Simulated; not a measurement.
## Geometry relaxation of C2H10SSi (part 1 of 2)

- system: C2H10SSi
- method: RKS PBE0-D4/def2-TZVP

The geometry is a transition state displaced along its imaginary mode. The reaction was set up to form Si1–C7 and S2–H6 and to break Si1–S2 and H6–C7 (atoms counted from 1 in the order of the input); sticks are drawn by distance alone. Figures and captions count atoms from 1; the log counts them from 0 in places.

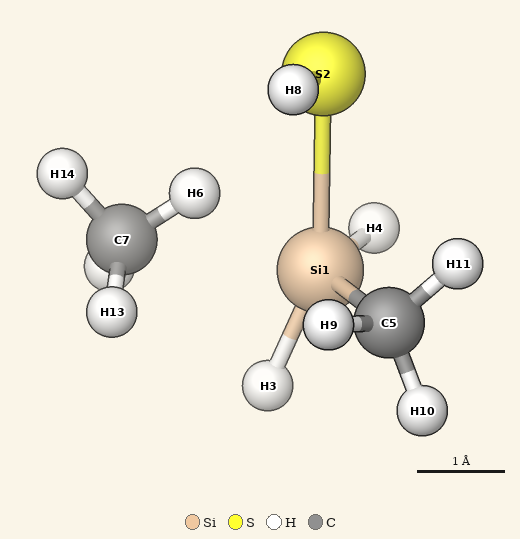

**Figure 1.** The input geometry (ball-and-stick view, seen at a tilt; atoms are numbered from 1 in the order of the input). Bond lengths as drawn: C–H 1.03 to 1.12 Å, C–Si 1.85 Å, H–S 1.39 Å, H–Si 1.43 to 1.56 Å and S–Si 2.41 Å.

## The input
```yaml
crystal:
  periodic: [false, false, false]
  atoms:
    - {symbol: Si, position_ang: [-0.747562, -0.333808, 0.345304]}
    - {symbol: S, position_ang: [1.121015, -1.858295, 0.244185]}
    - {symbol: H, position_ang: [-1.751271, 0.753364, -0.146098]}
    - {symbol: H, position_ang: [-1.595680, -1.485129, 0.404098]}
    - {symbol: C, position_ang: [0.031740, 0.597884, 1.740187]}
    - {symbol: H, position_ang: [0.301362, -0.423469, -1.039408]}
    - {symbol: C, position_ang: [-0.006149, 0.199267, -1.799874]}
    - {symbol: H, position_ang: [2.189317, -0.989773, 0.428761]}
    - {symbol: H, position_ang: [0.865036, 1.241772, 1.403021]}
    - {symbol: H, position_ang: [-0.684106, 1.258642, 2.243048]}
    - {symbol: H, position_ang: [0.438913, -0.123353, 2.433803]}
    - {symbol: H, position_ang: [-1.013454, 0.024114, -2.250037]}
    - {symbol: H, position_ang: [0.093627, 1.220426, -1.523746]}
    - {symbol: H, position_ang: [0.757213, -0.081744, -2.483245]}
basis:
  gaussian: {orbitals: def2-TZVP}
hamiltonian: {xc: pbe0, dispersion: d4}
relax: {f_tol: 0.005, max_steps: 200}
```

Machine: 8 threads of Intel Xeon, 31 GiB of memory available, shared host.

Command:
```bash
dft run in.yaml --threads 8 --pin off --events-out ev --progress --plain --max-ram 19148MiB
```

## The program's output
```
Functional definition: PBE0
  name "PBE0"
  cite "Adamo & Barone, J. Chem. Phys. 110, 6158 (1999) doi:10.1063/1.478522"
  cite "Perdew, Burke & Ernzerhof, Phys. Rev. Lett. 77, 3865 (1996) doi:10.1103/PhysRevLett.77.3865"
  parent pbe
  parameter a = 0.25
  parameter kappa = 0.804
  parameter beta = 0.06672455060314922
  exchange = (1 - a)*pbe_x(kappa = kappa, mu = beta*pi^2/3) + a*exact_x
  correlation = pbe_c(beta = beta)
1339 factors; their error is unknown
mean field evaluation 1: about -20930.1826 eV, gradient 6.6e1 eV
mean field evaluation 2: about -20927.1978 eV, gradient 6.9e1 eV
mean field evaluation 4: about -20939.7741 eV, gradient 3.7e0 eV
mean field evaluation 8: about -20939.8040 eV, gradient 1.3e-1 eV
mean field evaluation 16: about -20939.8495 eV, gradient 2.3e-4 eV
mean field -20939.84946797 eV, -769.5252744080 hartree, gradient 1.4e-5 eV, S^2 0.000000; 0 other end points of the search recorded, 0 dependent functions left out
the calculation of the forces begins
reference -20939.84950049 eV, -769.5252756032 hartree; 26, 26 occupied and 170, 170 virtual orbitals, 1339 factors
relax step   1: F+E_penalty+E_count = -20940.11404697 eV  Δ(F+E_penalty+E_count) = +0.000e0 eV  max|allowed force component| = 3.178e0 eV/Å  Δτ_max = 0.0000 Å  (29 SCF iters, accepted)
these checks for a lower state are left out or cut short: starts, cluster_reference, orbital_swaps, neighbouring_geometries, increment
1339 factors; their error is unknown
mean field -20940.57367727 eV, -769.5518886089 hartree, gradient 6.5e-6 eV, S^2 0.000000; 0 other end points of the search recorded, 0 dependent functions left out
[... from here on the field's lines of each further geometry are left out, up to the last ...]
relax step   2: F+E_penalty+E_count = -20940.83028600 eV  Δ(F+E_penalty+E_count) = -7.162e-1 eV  max|allowed force component| = 1.496e0 eV/Å  Δτ_max = 0.1948 Å  (29 SCF iters, accepted)
relax step   3: F+E_penalty+E_count = -20941.49834021 eV  Δ(F+E_penalty+E_count) = -6.681e-1 eV  max|allowed force component| = 1.229e0 eV/Å  Δτ_max = 0.1944 Å  (29 SCF iters, accepted)
relax step   4: F+E_penalty+E_count = -20942.06660274 eV  Δ(F+E_penalty+E_count) = -5.683e-1 eV  max|allowed force component| = 1.352e0 eV/Å  Δτ_max = 0.1957 Å  (29 SCF iters, accepted)
relax step   5: F+E_penalty+E_count = -20942.48807696 eV  Δ(F+E_penalty+E_count) = -4.215e-1 eV  max|allowed force component| = 6.815e-1 eV/Å  Δτ_max = 0.1950 Å  (27 SCF iters, accepted)
relax step   6: F+E_penalty+E_count = -20942.70119392 eV  Δ(F+E_penalty+E_count) = -2.131e-1 eV  max|allowed force component| = 5.658e-1 eV/Å  Δτ_max = 0.2000 Å  (29 SCF iters, accepted)
relax step   7: F+E_penalty+E_count = -20942.83885488 eV  Δ(F+E_penalty+E_count) = -1.377e-1 eV  max|allowed force component| = 3.000e-1 eV/Å  Δτ_max = 0.1991 Å  (27 SCF iters, accepted)
relax step   8: F+E_penalty+E_count = -20942.92431303 eV  Δ(F+E_penalty+E_count) = -8.546e-2 eV  max|allowed force component| = 2.115e-1 eV/Å  Δτ_max = 0.2000 Å  (27 SCF iters, accepted)
relax step   9: F+E_penalty+E_count = -20942.94386104 eV  Δ(F+E_penalty+E_count) = -1.955e-2 eV  max|allowed force component| = 2.377e-1 eV/Å  Δτ_max = 0.2000 Å  (27 SCF iters, accepted)
relax step  10: F+E_penalty+E_count = -20942.94439190 eV  Δ(F+E_penalty+E_count) = -5.309e-4 eV  max|allowed force component| = 2.619e-1 eV/Å  Δτ_max = 0.1998 Å  (27 SCF iters, accepted)
relax step  11: F+E_penalty+E_count = -20942.95944940 eV  Δ(F+E_penalty+E_count) = -1.506e-2 eV  max|allowed force component| = 7.680e-2 eV/Å  Δτ_max = 0.0823 Å  (27 SCF iters, accepted)
relax step  12: F+E_penalty+E_count = -20942.96239287 eV  Δ(F+E_penalty+E_count) = -2.943e-3 eV  max|allowed force component| = 1.900e-2 eV/Å  Δτ_max = 0.0806 Å  (29 SCF iters, accepted)
relax step  13: F+E_penalty+E_count = -20942.96263971 eV  Δ(F+E_penalty+E_count) = -2.468e-4 eV  max|allowed force component| = 1.395e-1 eV/Å  Δτ_max = 0.0937 Å  (27 SCF iters, accepted)
relax step  14: F+E_penalty+E_count = -20942.96400278 eV  Δ(F+E_penalty+E_count) = -1.363e-3 eV  max|allowed force component| = 4.219e-2 eV/Å  Δτ_max = 0.0230 Å  (29 SCF iters, accepted)
relax step  15: F+E_penalty+E_count = -20942.96456909 eV  Δ(F+E_penalty+E_count) = -5.663e-4 eV  max|allowed force component| = 1.927e-2 eV/Å  Δτ_max = 0.0336 Å  (28 SCF iters, accepted)
relax step  16: F+E_penalty+E_count = -20942.96374856 eV  Δ(F+E_penalty+E_count) = +8.205e-4 eV  max|allowed force component| = 2.049e-1 eV/Å  Δτ_max = 0.1104 Å  (28 SCF iters, rejected (line search))
relax step  17: F+E_penalty+E_count = -20942.95712749 eV  Δ(F+E_penalty+E_count) = +7.442e-3 eV  max|allowed force component| = 2.165e-1 eV/Å  Δτ_max = 0.0357 Å  (28 SCF iters, rejected (line search))
relax step  18: F+E_penalty+E_count = -20942.96489251 eV  Δ(F+E_penalty+E_count) = -3.234e-4 eV  max|allowed force component| = 7.997e-3 eV/Å  Δτ_max = 0.0179 Å  (28 SCF iters, accepted)
relax step  19: F+E_penalty+E_count = -20942.96479474 eV  Δ(F+E_penalty+E_count) = +9.777e-5 eV  max|allowed force component| = 1.722e-1 eV/Å  Δτ_max = 0.0986 Å  (28 SCF iters, rejected (line search))
relax step  20: F+E_penalty+E_count = -20942.93632922 eV  Δ(F+E_penalty+E_count) = +2.856e-2 eV  max|allowed force component| = 9.828e-1 eV/Å  Δτ_max = 0.0421 Å  (28 SCF iters, rejected (line search))
relax step  21: F+E_penalty+E_count = -20942.96518757 eV  Δ(F+E_penalty+E_count) = -2.951e-4 eV  max|allowed force component| = 2.850e-3 eV/Å  Δτ_max = 0.0211 Å  (28 SCF iters, accepted)
relax step  22: F+E_penalty+E_count = -20942.96568042 eV  Δ(F+E_penalty+E_count) = -4.929e-4 eV  max|allowed force component| = 4.471e-2 eV/Å  Δτ_max = 0.0483 Å  (28 SCF iters, accepted)
relax step  23: F+E_penalty+E_count = -20942.96582047 eV  Δ(F+E_penalty+E_count) = -1.400e-4 eV  max|allowed force component| = 8.474e-2 eV/Å  Δτ_max = 0.0400 Å  (28 SCF iters, accepted)
relax step  24: F+E_penalty+E_count = -20942.96612221 eV  Δ(F+E_penalty+E_count) = -3.017e-4 eV  max|allowed force component| = 5.001e-2 eV/Å  Δτ_max = 0.0140 Å  (29 SCF iters, accepted)
relax step  25: F+E_penalty+E_count = -20942.96651392 eV  Δ(F+E_penalty+E_count) = -3.917e-4 eV  max|allowed force component| = 1.486e-2 eV/Å  Δτ_max = 0.0401 Å  (28 SCF iters, accepted)
relax step  26: F+E_penalty+E_count = -20942.96625314 eV  Δ(F+E_penalty+E_count) = +2.608e-4 eV  max|allowed force component| = 1.338e-1 eV/Å  Δτ_max = 0.1139 Å  (27 SCF iters, rejected (line search))
relax step  27: F+E_penalty+E_count = -20942.96686676 eV  Δ(F+E_penalty+E_count) = -3.528e-4 eV  max|allowed force component| = 2.280e-2 eV/Å  Δτ_max = 0.0563 Å  (28 SCF iters, accepted)
relax step  28: F+E_penalty+E_count = -20942.96655493 eV  Δ(F+E_penalty+E_count) = +3.118e-4 eV  max|allowed force component| = 1.405e-1 eV/Å  Δτ_max = 0.0988 Å  (28 SCF iters, rejected (line search))
relax step  29: F+E_penalty+E_count = -20942.96729905 eV  Δ(F+E_penalty+E_count) = -4.323e-4 eV  max|allowed force component| = 2.239e-2 eV/Å  Δτ_max = 0.0482 Å  (29 SCF iters, accepted)
relax step  30: F+E_penalty+E_count = -20942.96758028 eV  Δ(F+E_penalty+E_count) = -2.812e-4 eV  max|allowed force component| = 4.688e-2 eV/Å  Δτ_max = 0.0489 Å  (28 SCF iters, accepted)
relax step  31: F+E_penalty+E_count = -20942.96774519 eV  Δ(F+E_penalty+E_count) = -1.649e-4 eV  max|allowed force component| = 1.102e-1 eV/Å  Δτ_max = 0.0669 Å  (28 SCF iters, accepted)
relax step  32: F+E_penalty+E_count = -20942.96814221 eV  Δ(F+E_penalty+E_count) = -3.970e-4 eV  max|allowed force component| = 6.992e-2 eV/Å  Δτ_max = 0.0074 Å  (31 SCF iters, accepted)
relax step  33: F+E_penalty+E_count = -20942.96864315 eV  Δ(F+E_penalty+E_count) = -5.009e-4 eV  max|allowed force component| = 1.328e-2 eV/Å  Δτ_max = 0.0236 Å  (29 SCF iters, accepted)
relax step  34: F+E_penalty+E_count = -20942.96943078 eV  Δ(F+E_penalty+E_count) = -7.876e-4 eV  max|allowed force component| = 2.437e-2 eV/Å  Δτ_max = 0.0688 Å  (28 SCF iters, accepted)
relax step  35: F+E_penalty+E_count = -20942.96692997 eV  Δ(F+E_penalty+E_count) = +2.501e-3 eV  max|allowed force component| = 1.787e-1 eV/Å  Δτ_max = 0.1962 Å  (27 SCF iters, rejected (line search))
relax step  36: F+E_penalty+E_count = -20942.96976701 eV  Δ(F+E_penalty+E_count) = -3.362e-4 eV  max|allowed force component| = 4.795e-3 eV/Å  Δτ_max = 0.0217 Å  (30 SCF iters, accepted)
relax step  37: F+E_penalty+E_count = -20942.97092862 eV  Δ(F+E_penalty+E_count) = -1.162e-3 eV  max|allowed force component| = 3.341e-2 eV/Å  Δτ_max = 0.0976 Å  (28 SCF iters, accepted)
relax step  38: F+E_penalty+E_count = -20942.97047076 eV  Δ(F+E_penalty+E_count) = +4.579e-4 eV  max|allowed force component| = 1.313e-1 eV/Å  Δτ_max = 0.1489 Å  (27 SCF iters, rejected (line search))
relax step  39: F+E_penalty+E_count = -20942.97177928 eV  Δ(F+E_penalty+E_count) = -8.507e-4 eV  max|allowed force component| = 2.936e-2 eV/Å  Δτ_max = 0.0722 Å  (29 SCF iters, accepted)
relax step  40: F+E_penalty+E_count = -20942.97231653 eV  Δ(F+E_penalty+E_count) = -5.373e-4 eV  max|allowed force component| = 3.255e-2 eV/Å  Δτ_max = 0.0738 Å  (29 SCF iters, accepted)
relax step  41: F+E_penalty+E_count = -20942.97193751 eV  Δ(F+E_penalty+E_count) = +3.790e-4 eV  max|allowed force component| = 1.155e-1 eV/Å  Δτ_max = 0.1055 Å  (27 SCF iters, rejected (line search))
relax step  42: F+E_penalty+E_count = -20942.97303696 eV  Δ(F+E_penalty+E_count) = -7.204e-4 eV  max|allowed force component| = 3.050e-2 eV/Å  Δτ_max = 0.0521 Å  (28 SCF iters, accepted)
relax step  43: F+E_penalty+E_count = -20942.97325829 eV  Δ(F+E_penalty+E_count) = -2.213e-4 eV  max|allowed force component| = 4.661e-2 eV/Å  Δτ_max = 0.0532 Å  (28 SCF iters, accepted)
relax step  44: F+E_penalty+E_count = -20942.97357954 eV  Δ(F+E_penalty+E_count) = -3.212e-4 eV  max|allowed force component| = 3.898e-2 eV/Å  Δτ_max = 0.0209 Å  (28 SCF iters, accepted)
relax step  45: F+E_penalty+E_count = -20942.97394387 eV  Δ(F+E_penalty+E_count) = -3.643e-4 eV  max|allowed force component| = 2.720e-2 eV/Å  Δτ_max = 0.0356 Å  (28 SCF iters, accepted)
relax step  46: F+E_penalty+E_count = -20942.97416655 eV  Δ(F+E_penalty+E_count) = -2.227e-4 eV  max|allowed force component| = 7.966e-2 eV/Å  Δτ_max = 0.0675 Å  (28 SCF iters, accepted)
relax step  47: F+E_penalty+E_count = -20942.97467495 eV  Δ(F+E_penalty+E_count) = -5.084e-4 eV  max|allowed force component| = 3.247e-2 eV/Å  Δτ_max = 0.0237 Å  (29 SCF iters, accepted)
relax step  48: F+E_penalty+E_count = -20942.97517431 eV  Δ(F+E_penalty+E_count) = -4.994e-4 eV  max|allowed force component| = 3.053e-2 eV/Å  Δτ_max = 0.0557 Å  (28 SCF iters, accepted)
relax step  49: F+E_penalty+E_count = -20942.97421171 eV  Δ(F+E_penalty+E_count) = +9.626e-4 eV  max|allowed force component| = 2.016e-1 eV/Å  Δτ_max = 0.1068 Å  (28 SCF iters, rejected (line search))
relax step  50: F+E_penalty+E_count = -20942.95971347 eV  Δ(F+E_penalty+E_count) = +1.546e-2 eV  max|allowed force component| = 3.089e-1 eV/Å  Δτ_max = 0.0534 Å  (29 SCF iters, rejected (line search))
relax step  51: F+E_penalty+E_count = -20942.97547151 eV  Δ(F+E_penalty+E_count) = -2.972e-4 eV  max|allowed force component| = 5.410e-3 eV/Å  Δτ_max = 0.0267 Å  (28 SCF iters, accepted)
relax step  52: F+E_penalty+E_count = -20942.97590690 eV  Δ(F+E_penalty+E_count) = -4.354e-4 eV  max|allowed force component| = 5.617e-2 eV/Å  Δτ_max = 0.0755 Å  (28 SCF iters, accepted)
relax step  53: F+E_penalty+E_count = -20942.97620946 eV  Δ(F+E_penalty+E_count) = -3.026e-4 eV  max|allowed force component| = 6.300e-2 eV/Å  Δτ_max = 0.0416 Å  (28 SCF iters, accepted)
relax step  54: F+E_penalty+E_count = -20942.97658534 eV  Δ(F+E_penalty+E_count) = -3.759e-4 eV  max|allowed force component| = 5.182e-2 eV/Å  Δτ_max = 0.0422 Å  (29 SCF iters, accepted)
relax step  55: F+E_penalty+E_count = -20942.97689199 eV  Δ(F+E_penalty+E_count) = -3.067e-4 eV  max|allowed force component| = 3.880e-2 eV/Å  Δτ_max = 0.0474 Å  (29 SCF iters, accepted)
relax step  56: F+E_penalty+E_count = -20942.97705302 eV  Δ(F+E_penalty+E_count) = -1.610e-4 eV  max|allowed force component| = 4.111e-2 eV/Å  Δτ_max = 0.0488 Å  (29 SCF iters, accepted)
relax step  57: F+E_penalty+E_count = -20942.97718606 eV  Δ(F+E_penalty+E_count) = -1.330e-4 eV  max|allowed force component| = 3.698e-2 eV/Å  Δτ_max = 0.0263 Å  (28 SCF iters, accepted)
relax step  58: F+E_penalty+E_count = -20942.97693607 eV  Δ(F+E_penalty+E_count) = +2.500e-4 eV  max|allowed force component| = 9.265e-2 eV/Å  Δτ_max = 0.0141 Å  (29 SCF iters, rejected (line search))
relax step  59: F+E_penalty+E_count = -20942.97730753 eV  Δ(F+E_penalty+E_count) = -1.215e-4 eV  max|allowed force component| = 3.124e-3 eV/Å  Δτ_max = 0.0069 Å  (30 SCF iters, accepted)
relax step  60: F+E_penalty+E_count = -20942.97733695 eV  Δ(F+E_penalty+E_count) = -2.943e-5 eV  max|allowed force component| = 6.014e-3 eV/Å  Δτ_max = 0.0102 Å  (29 SCF iters, accepted)
relax step  61: F+E_penalty+E_count = -20942.97737418 eV  Δ(F+E_penalty+E_count) = -3.723e-5 eV  max|allowed force component| = 9.187e-3 eV/Å  Δτ_max = 0.0292 Å  (28 SCF iters, accepted)
the calculation of the forces begins
reference -20942.76047198 eV, -769.6322518323 hartree; 26, 26 occupied and 170, 170 virtual orbitals, 1339 factors
relax step  62: F+E_penalty+E_count = -20942.97738628 eV  Δ(F+E_penalty+E_count) = -1.211e-5 eV  max|allowed force component| = 3.359e-3 eV/Å  Δτ_max = 0.0033 Å  (22 SCF iters, accepted)
1339 factors; their error is unknown
mean field evaluation 448: about -20933.2150 eV, gradient 6.5e1 eV
```

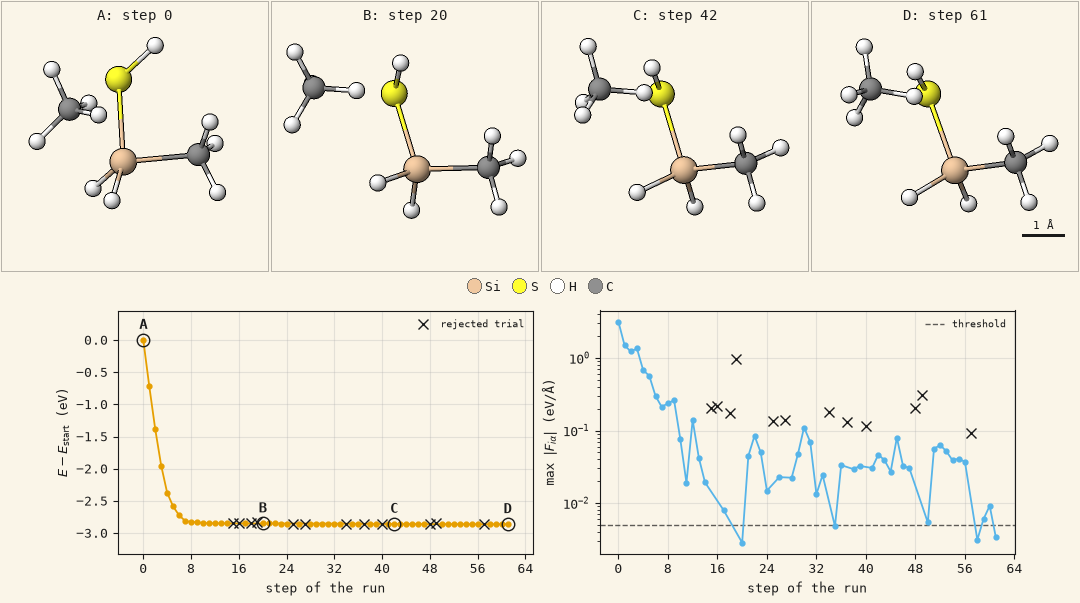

**Figure 2.** Frames of the relaxation (ball-and-stick view, seen at a tilt) above the curves, on which the letters mark them (the first geometry is step 0 here and step 1 in the log).

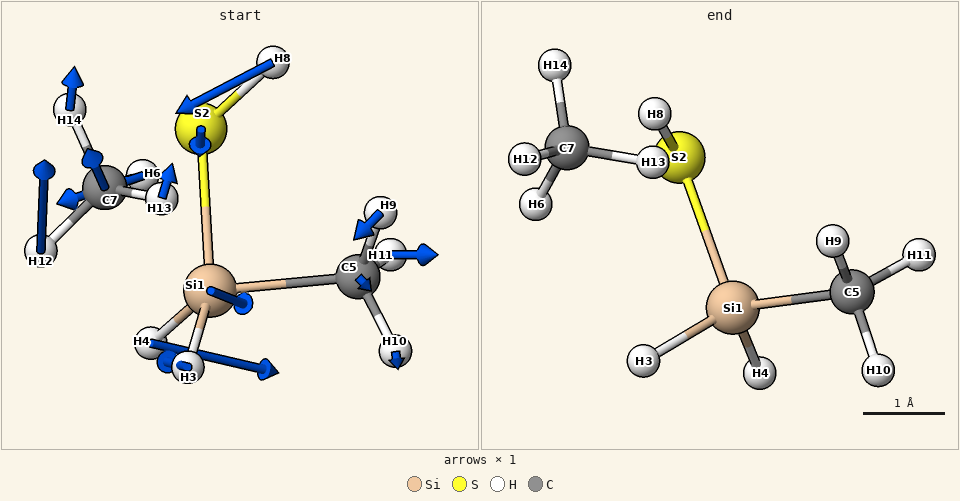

**Figure 3.** Before (left) and after (right) the relaxation, at one scale (ball-and-stick view, seen at a tilt). The blue arrows give the displacements, at true length. Over 61 geometry steps the energy falls by 2.863 eV. The largest force component goes from 3.2 to 0.0034 eV/Å. The line search rejected the trial steps at points 15, 16, 18, 19, 25, 27, 34, 37 and more (counted from 0) and went back. The atom that moves furthest after the best rigid fit is H4 (1.97 Å). By element the largest moves are H 1.97 Å, Si 1.09 Å, C 0.82 Å, S 0.55 Å. Among the contacts that change: Si1–S2 2.414 → 2.142 Å, Si1–H3 1.559 → 1.487 Å, H6–C7 1.030 → 1.090 Å, Si1–H4 1.431 → 1.485 Å. Among the angles that change: S2–Si1–H3 157.8° → 110.3°, S2–Si1–C5 91.4° → 112.6°, H4–Si1–C5 128.6° → 111.2°. (Atoms are counted from 1 in the order of the input.)

```
mean field -20942.76043634 eV, -769.6322505228 hartree, gradient 2.5e-5 eV, S^2 0.000000; 1 other end points of the search recorded, 0 dependent functions left out
the calculation of the forces begins
reference -20942.76047198 eV, -769.6322518323 hartree; 26, 26 occupied and 170, 170 virtual orbitals, 1339 factors
Total energy: -20942.97742192 eV, -769.6402245955 hartree
Atom 0 at    -0.667854    -0.952562     1.285805 Å, force    -0.002209    -0.002363    -0.001611 eV/Å
Atom 1 at     0.965461    -2.112127     0.527694 Å, force     0.001128     0.003240    -0.002062 eV/Å
Atom 2 at    -1.702603    -0.770602     0.232838 Å, force     0.001142    -0.000032     0.002121 eV/Å
Atom 3 at    -1.226678    -1.800152     2.370219 Å, force     0.000884     0.001482    -0.001781 eV/Å
Atom 4 at    -0.126510     0.708371     1.937998 Å, force     0.001145     0.001054     0.000581 eV/Å
Atom 5 at    -0.410471    -0.185510    -2.185392 Å, force     0.000125     0.002039    -0.002351 eV/Å
Atom 6 at     0.306480     0.599874    -2.423586 Å, force     0.001046     0.000206     0.003359 eV/Å
Atom 7 at     1.276913    -1.237441    -0.444011 Å, force    -0.001262    -0.002998     0.003228 eV/Å
Atom 8 at     0.319436     1.311719     1.144010 Å, force    -0.000879    -0.001016    -0.000139 eV/Å
Atom 9 at    -0.983208     1.256418     2.339947 Å, force     0.000440    -0.000408     0.000008 eV/Å
Atom 10 at     0.613590     0.587422     2.731425 Å, force    -0.000731     0.000594    -0.000699 eV/Å
Atom 11 at    -0.074054     1.198874    -3.250264 Å, force    -0.001482    -0.001485     0.000440 eV/Å
Atom 12 at     0.451129     1.241832    -1.554273 Å, force     0.002134    -0.001831    -0.002254 eV/Å
Atom 13 at     1.258369     0.153782    -2.712411 Å, force    -0.001482     0.001518     0.001161 eV/Å
Dipole moment:    -0.053672     0.364800    -0.023452 e Å
```

Time and hardware: the PBE0-D4/def2-TZVP run behind this (14 atoms in its input) needed 72 s of wall time on 8 threads of Intel Xeon 6975P-C. The machine was shared, and the program was a development build.
